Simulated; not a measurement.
# Charge state 0 of H_i (bond centre, by O) in MgO (Fm-3m), part 2 of 2

One charge state (0) of a hydrogen interstitial in MgO (Fm-3m), run in a cell of 54 host atoms with 1 H put in.

Plane-wave PAW DFT, r2SCAN; relaxation and single points of a defect supercell.

So far: The structure; Geometry, r2SCAN.

## (2) Geometry, r2SCAN (continued)

Level of this step: plane-wave PAW DFT, r2SCAN; relaxation of all atoms of a defect supercell.

The steps of the relaxation:

```
step  energy less that of the first step (eV)  largest force component (eV/Å)
   1                                   0.0000                         26.1138
   2                                  -3.9661                         14.6920
   3                                  -6.9812                          3.1983
   4                                  -7.4286                          1.0953
   5                                  -7.4966                          0.7737
   6                                  -7.5864                          0.8946
   7                                  -7.6852                          1.0583
   8                                  -7.8824                          0.5206
   9                                  -8.0243                          0.4590
  10                                  -8.1211                          0.4327
  11                                  -7.8812                          1.2748
  12                                  -8.1821                          0.1971
  13                                  -8.2186                          0.1111
  14                                  -8.2387                          0.0095
  15                                  -8.2387                          0.0094
```

Relaxation step 11 was tried and not accepted.

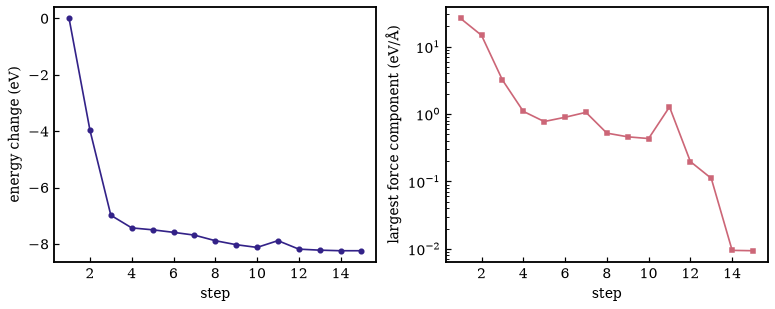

Energy and largest force along the relaxation.

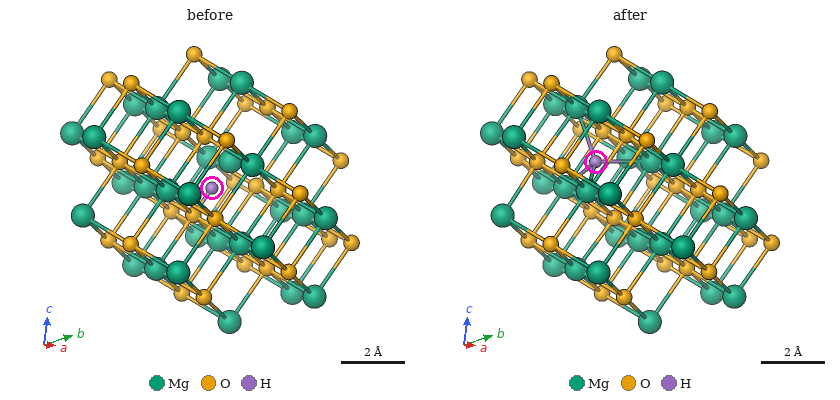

Before and after: the atoms that start within 5 Å of the centre. H55, which moves most, is ringed if it is among them.

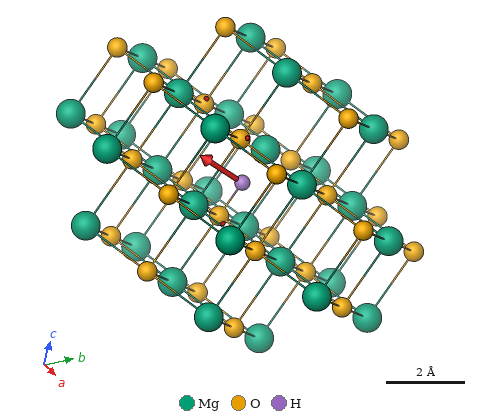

Displacements in the relaxation from the typed sites near the centre, scaled; the longest in the cell stands for 1.45 Å.

The atoms that moved most (Å, from the sites as typed, ahead of the random displacement):

```
atom      dx      dy      dz  length
 H55   0.000   1.032  -1.023   1.453
 O28  -0.058  -0.078   0.076   0.123
 O30   0.059   0.040   0.078   0.106
 O12   0.056  -0.076  -0.038   0.102
 O24  -0.056   0.037  -0.038   0.077
Mg35   0.024  -0.043   0.043   0.065
Mg47  -0.024   0.005   0.043   0.049
Mg29  -0.022  -0.041  -0.003   0.047
```

The largest force component ends at 0.0094 eV/Å, within the tolerance of 0.02 eV/Å. The energy fell by 8.24 eV, counted from the randomly displaced start.

Neighbours of H55 at the end:

```
atom  distance (Å)
Mg35         1.857
Mg47         1.857
Mg25         1.863
Mg29         1.864
 O28         1.916
 O30         1.918
 O12         1.924
 O24         1.924
```

## (3) Single point

Defect states can disperse in a cell of this size, so the energy is taken again at a 2×2×2 shifted mesh, on the relaxed structure. This run also reports how far each state near the gap is spread, and the spin density at the nuclei.

The sampling is now a 2×2×2 shifted mesh.

Input file q0_M1.point/input.yaml:

```yaml
crystal:
  checkpoint: "../q0_M1.relax.run"
  host: checkpoint
basis:
  ecutwfc: 500
  xc_grid: 2
hamiltonian:
  xc: r2scan
kpoints:
  mp_grid: { grid: [2, 2, 2], shift: [0.5, 0.5, 0.5] }
magnetization:
  spin_polarized: true
  initial_magnetization: 1
  spin_locking: { lock_magnetization: hard }
scf:
  occupations: { method: fermi_dirac, width: 0.01 }
  max_iter: 60
output:
  forces: true
  eigenvalues: true
  charged_corrections:
    epsilon: 3.23
    static_epsilon: 10.09
    defect_position: [0.416667, 0.583333, 0.583333]
  eigenstates: { localisation: true }
  populations: true
  efg: {}
checkpoint:
  read: "../q0_M1.relax.run"
  write: "../q0_M1.point.run"
  compress: false
  write_wavefunctions: false
  write_every: 100000
```

Started as:

```
$ dft run input.yaml --threads 4 --pin off --max-ram 7536MiB --backend cpu --events-out ev --progress --plain --runs-dir out
```

Numbers of over 12 decimals in the logs are rounded to 6 here.

Log:

```text
[...]
crystal.checkpoint: the structure is that of <dir>, a `relax` run, at its step 15: its result, under r2scan at a charge of 0 e; 55 atoms read, 0 with a starting moment; crystal.structure_sha256 for this input is
[...]
Crystal: 55 atoms, lattice volume = 501.666 Å³
Basis set: ecut = 500 eV, 12675 PW (Γ), exchange–correlation on 144×144×144 points (8 copies of the dense FFT grid, shifted against one another)
Bands: 272, of which v1, the nominal top of the filled ones, is band 217 counted from 1 (216 counted from 0)
Symmetry: 1 space group operations
[...]
k-points: 4 of 8 (time reversal used)
[...]
Stability of the state it starts from, as read at its close in the collinear treatment: not read, because the mixer in use, unlike msr1, does not test its closes by its own steps (another_mixer); its run was given moments
Starting moments: Σ|m| = 1 μB on 55 of 55 sites; this step starts from the density that it was given
[...]
SCF iter   9: F=-67466.958085 eV  HF=-67466.958085 eV  |F-HF|=1.35e-9  |Δ(HF+E_count)|=   2.46e-9  Δρ=1.14e-6 (↑1.14e-6 ↓1.12e-6)  dr2=1.71e-8  dr2_τ=4.02e-10  dr2_m=8.71e-11  M=1.000 μB ∫|m|=1.154 μB  ethr=1.17e-11  ⟨swp⟩=3.0  Hψ=4273  notcnv=0
SCF 1 converged in 9 iterations: F = -67466.958085 eV  dr2 = 1.71e-8
[...]
this state was not tested for a lower state beside it, because the mixer in use, unlike msr1, does not test its closes by its own steps (another_mixer; see scf.mixing.algorithm and scf.lower_state_search)
SCF converged after 9 iterations
Magnetization: 1.0000 μB (217.0000 up, 216.0000 down)
Absolute magnetization: 1.1527 μB (∫|ρ↑−ρ↓|, with the PAW one-centre terms)
[...]
Per-site moments (μB) at R_I (Å): [(-2.9105953565521673e-5, 0.866392), (-0.000688021, 0.858622), (-2.8620402126699697e-5, 0.866442), [... 52 left out ...]
Free energy (F): -67466.958085 eV
[...]
Internal energy: -67466.958085 eV  (E = F + TS)
E sigma→0 (E₀):  -67466.958085 eV
Fermi energy:    11.236804 (↑ 12.157791, ↓ 10.023777) eV
[...]
--- Forces (eV/Å), atoms counted from 1 ---
  atom   1  Mg    -0.00202860    -0.00193337     0.00291471
  atom   2  O     -0.00090846     0.00205172    -0.01043414
  [... 9 atoms left out ...]
  atom  12  O      0.03763486    -0.03603599    -0.03839721
  [... 3 atoms left out ...]
  atom  16  O     -0.00030580    -0.00960588    -0.00018218
  [... 11 atoms left out ...]
  atom  28  O     -0.02906923    -0.02847845     0.03971083
  atom  29  Mg     0.01939628     0.02239908     0.02343519
  [... 3 atoms left out ...]
  atom  33  Mg     0.00031746     0.00694810    -0.00489885
  atom  34  O     -0.00042416     0.00016821     0.00747201
  atom  35  Mg    -0.02209949     0.02752673    -0.01869649
  [... 11 atoms left out ...]
  atom  47  Mg     0.02692682    -0.02220564    -0.02189258
  [... 3 atoms left out ...]
  atom  51  Mg     0.00566340     0.00524655    -0.00692165
  [... 3 atoms left out ...]
  atom  55  H      0.00485198     0.00361411    -0.01480016
  max |Σ_I F_I| component: 2.96e-2 eV/Å
--- PAW observables at the nuclei: V_zz in 10²¹ V/m², potentials from the cell's mean, atoms counted from 1 ---
  [... 22 lines on atoms farther from the defect left out ...]
  atom  12  O  V_zz =    +0.396515   η = 0.0251   by run symmetry: allowed
            electrostatic potential = -624.439915 V   contact ρ = 2150.540921 e/Å³   contact ρ_s (e/Å³): all electrons +0.962474, valence +1.146481
  [... 6 lines on atoms farther from the defect left out ...]
  atom  16  O  V_zz =    +0.099967   η = 0.2411   by run symmetry: allowed
[...]
atom  28  O  V_zz =    +0.448688   η = 0.0013   by run symmetry: allowed
[...]
atom  29  Mg V_zz =    -0.279104   η = 0.0151   by run symmetry: allowed
[...]
atom  33  Mg V_zz =    -0.351965   η = 0.0798   by run symmetry: allowed
[...]
atom  34  O  V_zz =    +0.094081   η = 0.2555   by run symmetry: allowed
[...]
atom  35  Mg V_zz =    -0.297793   η = 0.0303   by run symmetry: allowed
[...]
atom  47  Mg V_zz =    -0.294600   η = 0.0332   by run symmetry: allowed
[...]
atom  51  Mg V_zz =    -0.345380   η = 0.0804   by run symmetry: allowed
[...]
atom  55  H  V_zz =    -0.019865   η = 0.9977   by run symmetry: allowed
[...]
--- Band table (eV; the first three rows and the last of 8) ---
[...]
[... further k-points left out ...]
--- Löwdin populations: 55 sites ---
  site symbol       q [e]    m [muB]
     0     Mg      8.4373     0.0000
     1      O      7.4195    -0.0005
  [... 9 atoms left out ...]
    11      O      7.3746     0.1040
  [... 3 atoms left out ...]
    15      O      7.4195    -0.0005
  [... 11 atoms left out ...]
    27      O      7.3728     0.1073
    28     Mg      8.4277    -0.0040
  [... 3 atoms left out ...]
    32     Mg      8.4366     0.0002
    33      O      7.4195    -0.0005
    34     Mg      8.4275    -0.0040
  [... 11 atoms left out ...]
    46     Mg      8.4275    -0.0040
  [... 3 atoms left out ...]
    50     Mg      8.4367     0.0002
  [... 3 atoms left out ...]
    54      H      1.2783     0.5782
  spilling = 0.008747 (of n_electrons = 433.000000)
```

Elapsed: 54 s, on 4 threads of Intel Xeon 6975P-C (Granite Rapids), shared host; peak memory 4.1 GiB; 3.4 min of CPU time.

Under r2SCAN at a 2×2×2 shifted mesh the largest force component on this structure is 0.04 eV/Å.

States next to the filling edge at the first k-point, on the run's own zero (eigenstates.tsv). The participation number counts the atoms that a state is spread over, of 55; bands count from 0.

```
spin  band  energy (eV)  occupation  participation  largest share on  share
down   210        7.301        1.00           22.1               O28   0.11
down   211        7.379        1.00           27.8               O30   0.07
down   212        7.478        1.00           30.0               O54   0.05
down   213        7.479        1.00           29.9               O28   0.05
down   214        7.786        1.00           28.5               O54   0.06
down   215        7.786        1.00           28.4               O28   0.06
down   216       12.255        0.00            4.8               H55   0.41
down   217       14.193        0.00           52.4               H55   0.04
down   218       15.956        0.00           53.2                O4   0.02
down   219       16.607        0.00           50.0               O24   0.03
down   220       16.608        0.00           50.0               O28   0.03
  up   211        7.332        1.00           31.8                O4   0.04
  up   212        7.444        1.00           29.8               O26   0.05
  up   213        7.444        1.00           29.8               O48   0.05
  up   214        7.745        1.00           30.1               O26   0.04
  up   215        7.745        1.00           30.1               O48   0.04
  up   216       10.054        1.00            5.1               H55   0.36
  up   217       14.097        0.00           53.5                O4   0.02
  up   218       15.930        0.00           53.3                O2   0.02
  up   219       16.584        0.00           49.5               O24   0.03
  up   220       16.584        0.00           49.5               O28   0.04
  up   221       16.636        0.00           51.4               O30   0.03
```

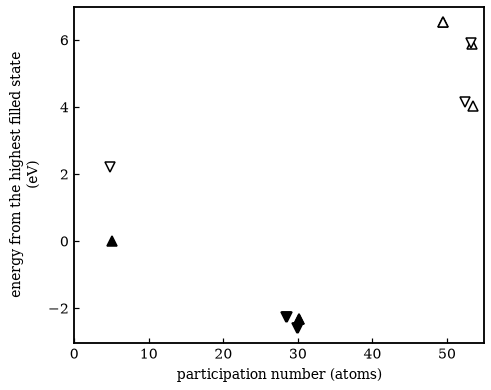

States next to the filling edge at the first k-point: energy against spread. Filled marks are occupied, open marks empty; triangles up and down are the spins.

Under r2SCAN at the first k-point of a 2×2×2 shifted mesh, the highest filled state is spin up, spread over 5 of 55 atoms, and the lowest empty one, 2.20 eV above it, is spin down, spread over 5 of 55 atoms.

Valence electrons by atom (Löwdin), nearest atoms first, with the excess over far atoms of the same element, which can also hold differences between inequivalent host sites (the log counts sites from 0):

```
atom  distance from the centre (Å)  electrons  excess
Mg35                          1.08      8.428  -0.010
 O28                          1.11      7.373  -0.048
 H55                          1.45      1.278       -
Mg29                          2.36      8.428  -0.010
Mg47                          2.37      8.428  -0.010
 O16                          2.37      7.419  -0.001
 O34                          2.37      7.419  -0.001
Mg33                          2.38      8.437  -0.001
```

The largest moments in the atoms' spheres: H55 0.45, O30 0.11, O28 0.11, O12 0.11, O24 0.11, O26 0.00 μB.

Isotropic hyperfine couplings from the contact spin densities (Fermi contact term with core polarisation, no dipolar part), the largest:

```
atom  isotope  distance from the centre (Å)  contact spin density (e/Å³)  A (MHz)
 H55       1H                          1.45                         1.87   1237.1
 O28      17O                          1.11                        0.987    -88.6
 O30      17O                          2.42                        0.982    -88.2
 O12      17O                          2.41                        0.962    -86.5
 O24      17O                          3.22                        0.962    -86.4
 O26      17O                          3.80                       0.0416     -3.7
 O44      17O                          3.80                       0.0414     -3.7
 O32      17O                          3.18                       0.0414     -3.7
 O48      17O                          4.81                       0.0408     -3.7
 O36      17O                          4.33                       0.0407     -3.7
```

From the caveats of place-levels on the r2SCAN run of this state at a 2×2×2 shifted mesh, each cut to its opening words:

- charge 0 (1 μB): its alignment with the host at atomic sites is doubtful: the cell is too small to show whether the defect's potential has decayed: take a larger one
- charge 0 (1 μB): flagged: stability check not made

## (4) Summary of results

| Quantity | Value |
| --- | --- |
| charge | 0 |
| total moment | 1.00 μB, locked in the input |
| energy gained in the first finished relaxation of this state as set up | 8.24 eV, from the start as set up |
| largest displacement from the places given at the start | 1.45 Å |
| neighbours of H55 | Mg 1.86, Mg 1.86, Mg 1.86, Mg 1.86, O 1.92, O 1.92, O 1.92, O 1.92 Å |
| highest filled state at the first k-point | spin up, spread over 5 of 55 atoms |
| lowest empty state at the first k-point | 2.20 eV above it, spin down, spread over 5 of 55 atoms |
| largest moment in an atom's sphere | 0.45 μB on H55 |
| largest contact hyperfine coupling | 1237 MHz (1H, H55) |

What this shows: At charge 0 the cell relaxes by 8.24 eV from its start (a figure that depends in part on that start) in its first finished relaxation; after the last one (r2SCAN) atoms stand up to 1.45 Å from the places given at the start; at the first k-point the highest filled state is spread over 5 of 55 atoms and the lowest empty one lies 2.20 eV above it. place-levels (r2SCAN) holds charge 0 at 1 μB, and puts (+1/0) at 4.51 eV (no change of the lowest state) and (0/−1) at 3.72 eV (no change of the lowest state) above the valence top, with a gap of 5.68 eV. The energy fell by 8.239 eV from the randomly displaced start; against the sites as typed, H55 ends farthest off, by 1.45 Å. H55 ends 1.45 Å from where it was put, so the defect's name tells the start alone. Limits: the images are only 8.9 Å apart; r2SCAN makes the gap too small and tends to spread out bound carriers.

[Logs are printed without paths, hosts, clocks, repeated set-up lines and the standing remarks that a program may print on its own settings, such as how far it seeks lower states.]

[Hosts, paths, dates, database ids (printed as entryN), source tags and the programs' standing remarks are cut or masked in the printed files.]

[A defect's name tells the site on which it was built; relaxed atoms can leave that site.]

[For some hosts the program warned that the k-mesh of the response run may be too coarse for force constants and the static dielectric constant; such warnings are not shown here.]
